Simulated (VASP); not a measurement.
# Nb2Cu3O8: structure and properties in VASP

What structure and properties does LDA give Nb2Cu3O8, and how near are they to the measured ones? The steps: first try, full relaxation (LDA), second relaxation, density, ELF and potential (LDA), band structure (LDA), total and projected DOS (LDA), field gradients at the nuclei (LDA) and independent-particle dielectric function (LDA). The start is a computed cell from the Materials Project.

Method: LDA, no spin polarisation; plane waves and PAW (Nb_sv, Cu, O), in VASP 6.6.1.

The experiments to compare with:

“Cu3Nb2O8: a multiferroic with chiral coupling to the crystal structure” (2011, arxiv:1106.4699) reports for Cu3Nb2O8, triclinic, Cu3NbTaO8 type, by single crystal X-ray diffraction (floating-zone single crystal, 300 K): lattice constant a 5.1829 ± 0.0005 Å; lattice constant b 5.4857 ± 0.0007 Å; lattice constant c 6.0144 ± 0.0007 Å.

### Step 1. Starting point

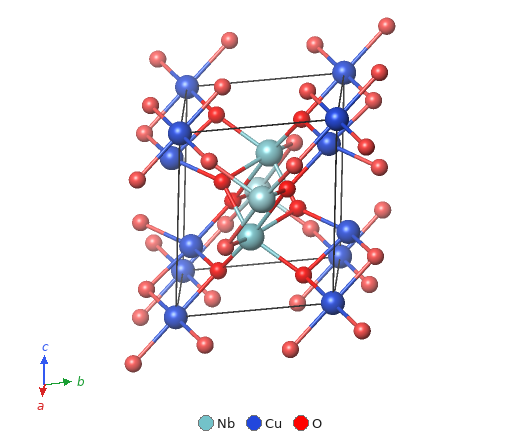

Start, viewed slightly off an axis; niobium teal, copper blue, oxygen red. Some periodic images of atoms are drawn too.

Structure file:

```xyz
13
Lattice="5.2590 0.0000 0.0000 2.1891 5.0736 0.0000 0.8873 1.5364 5.9556" Properties=species:S:1:pos:R:3 pbc="T T T"
Nb    5.4210    2.8553    2.0611
Nb    2.9143    3.7547    3.8945
Cu    0.0000    0.0000    0.0000
Cu    5.5317    5.8920    4.4879
Cu    2.8036    0.7180    1.4677
O     5.8489    4.2215    0.6382
O     2.4865    2.3885    5.3174
O     4.5820    1.5470    0.9951
O     3.7534    5.0630    4.9605
O     4.4472    2.2911    3.7169
O     3.8882    4.3189    2.2386
O     6.3997    4.4030    3.5802
O     1.9356    2.2071    2.3754
```

### Step 2. First try

This run is made with a changed input; what comes of it follows.

Contents of INCAR:

```
SYSTEM = Nb2Cu3O8
PREC = Accurate
ENCUT = 520
EDIFF = 1E-06
NELM = 79
ISMEAR = 0
SIGMA = 0.05
LREAL = .FALSE.
ALGO = Normal
GGA = CA
NBANDS = 66
LASPH = .TRUE.
LORBIT = 11
LWAVE = .FALSE.
LCHARG = .FALSE.
KPAR = 8
IBRION = 1
NSW = 30
ISIF = 3
EDIFFG = -0.01
POTIM = 2
```

Contents of POSCAR:

```
Nb2Cu3O8
1.0
    5.2589878548      0.0000000000      0.0000000000
    2.1890820587      5.0735704992      0.0000000000
    0.8872636750      1.5364418963      5.9555688521
Nb Cu O
2 3 8
Direct
    0.7817840000      0.4579770000      0.3460740000
    0.2182160000      0.5420230000      0.6539260000
    0.0000000000      0.0000000000      0.0000000000
    0.5363110000      0.9331160000      0.7535590000
    0.4636890000      0.0668840000      0.2464410000
    0.7612500000      0.7996060000      0.1071560000
    0.2387500000      0.2003940000      0.8928440000
    0.7372160000      0.2543130000      0.1670830000
    0.2627840000      0.7456870000      0.8329170000
    0.6310410000      0.2625690000      0.6241130000
    0.3689590000      0.7374310000      0.3758870000
    0.8300330000      0.6857730000      0.6011530000
    0.1699670000      0.3142270000      0.3988470000
```

Contents of KPOINTS:

```
Automatic mesh
0
Gamma
5 5 4
0 0 0
```

The projector-augmented-wave data sets are Nb_sv, Cu and O (LDA family, release 64).

Command:

```sh
$ mpirun -np 8 vasp_std
```

The program printed:

```text
[banner, memory and clock lines left out]
running    8 mpi-ranks, on    1 nodes
[...]
|                                                                             |
|           W    W    AA    RRRRR   N    N  II  N    N   GGGG   !!!           |
|           W    W   A  A   R    R  NN   N  II  NN   N  G    G  !!!           |
|           W    W  A    A  R    R  N N  N  II  N N  N  G       !!!           |
|           W WW W  AAAAAA  RRRRR   N  N N  II  N  N N  G  GGG   !            |
|           WW  WW  A    A  R   R   N   NN  II  N   NN  G    G                |
|           W    W  A    A  R    R  N    N  II  N    N   GGGG   !!!           |
|                                                                             |
|     For optimal performance we recommend to set                             |
|       NCORE = 2 up to number-of-cores-per-socket                            |
|     NCORE specifies how many cores store one orbital (NPAR=cpu/NCORE).      |
|     This setting can greatly improve the performance of VASP for DFT.       |
|     The default, NCORE=1 might be grossly inefficient on modern             |
|     multi-core architectures or massively parallel machines. Do your        |
|     Unfortunately you need to use the default for GW and RPA                |
|     calculations (for HF NCORE is supported but not extensively tested      |
|     yet).                                                                   |
|                                                                             |

 LDA part: xc-table for (Slater(with rela. corr.)+CA(PZ))
 , standard interpolation
 POSCAR, INCAR and KPOINTS ok, starting setup
[...]
entering main loop
       N       E                     dE             d eps       ncg     rms          rms(c)
DAV:   1     0.171030665135E+04    0.17103E+04   -0.49048E+04  6740   0.208E+03
DAV:   2     0.236534188356E+03   -0.14738E+04   -0.13912E+04  7100   0.666E+02
DAV:   3    -0.886890175819E+02   -0.32522E+03   -0.31046E+03  9580   0.308E+02
DAV:   4    -0.126031902486E+03   -0.37343E+02   -0.36602E+02 11096   0.111E+02
[...]
DAV:  23    -0.103401195111E+03    0.32292E-04   -0.46098E-05  9024   0.990E-02    0.279E-02
DAV:  24    -0.103401190515E+03    0.45966E-05   -0.94060E-06  6272   0.372E-02    0.119E-02
DAV:  25    -0.103401189845E+03    0.67003E-06   -0.15439E-06  4936   0.132E-02
   1 F= -.10340119E+03 E0= -.10339422E+03  d E =-.103401E+03
 BRION: g(F)=  0.381E+00 g(S)=  0.890E+01
[...]
N       E                     dE             d eps       ncg     rms          rms(c)
DAV:   1    -0.491413146890E+03   -0.38801E+03   -0.10009E+04  9428   0.930E+02    0.307E+02
DAV:   2    -0.162198762751E+03    0.32921E+03   -0.27333E+03  8172   0.904E+02    0.108E+02
DAV:   3    -0.131971780046E+02    0.14900E+03   -0.17676E+03  9414   0.792E+02    0.386E+01
DAV:   4    -0.260010023302E+02   -0.12804E+02   -0.34098E+02 12848   0.209E+02    0.463E+01
[...]
DAV:  15    -0.228844628432E+02    0.37743E-03   -0.14502E-03 12730   0.733E-01    0.697E-02
DAV:  16    -0.228844124156E+02    0.50428E-04   -0.86606E-05 12840   0.177E-01    0.350E-02
DAV:  17    -0.228844027330E+02    0.96826E-05   -0.55841E-05 12908   0.142E-01    0.945E-03
 hard stop encountered!  aborting job ...
|                                                                             |
|           W    W    AA    RRRRR   N    N  II  N    N   GGGG   !!!           |
|           W    W   A  A   R    R  NN   N  II  NN   N  G    G  !!!           |
|           W    W  A    A  R    R  N N  N  II  N N  N  G       !!!           |
|           W WW W  AAAAAA  RRRRR   N  N N  II  N  N N  G  GGG   !            |
|           WW  WW  A    A  R   R   N   NN  II  N   NN  G    G                |
|           W    W  A    A  R    R  N    N  II  N    N   GGGG   !!!           |
|                                                                             |
|     The electronic self-consistency was not achieved in the given           |
|     number of steps (NELM). The forces and other quantities evaluated       |
|     might not be reliable so examine the results carefully. If you find     |
|     spurious results, we suggest increasing NELM, if you were close to      |
|     convergence or switching to a different ALGO or adjusting the           |
|     density mixing parameters otherwise.                                    |
|                                                                             |

 soft stop encountered!  aborting job ...
   2 F= -.22884403E+02 E0= -.22882049E+02  d E =-.470835E-02
 deleting file STOPCAR
```

It took 4.2 min on 8 MPI ranks of Intel Xeon Platinum 8259CL at 2.50GHz (Skylake/Cascade Lake), shared host; peak memory 4.5 GiB.

Lines that name or quote the potential files are left out of all logs, and their timing lines are given in words.

The run was stopped at its time limit, by a STOPCAR file.

By then 1 ionic step had been finished.

The fault in the input: ionic step far too long (POTIM = 2.0 and IBRION = 1). Lower POTIM, or use IBRION = 2.

[end of part 1 of 6]

[Lines on the potential files, build, host, timing and source positions are cut from VASP's logs without a mark.]

[Logs are printed without paths, hosts, clocks, repeated set-up lines and the standing remarks that a program may print on its own settings, such as how far it seeks lower states.]

[Hosts, paths, dates, database ids (printed as entryN), source tags and the programs' standing remarks are cut or masked in the printed files.]

[A measured line is paired with the nearest computed mode of its activity, which favours agreement.]

[In band tables of VASP the shares of atoms and orbitals are scaled to a sum of 1 inside the atoms' spheres.]
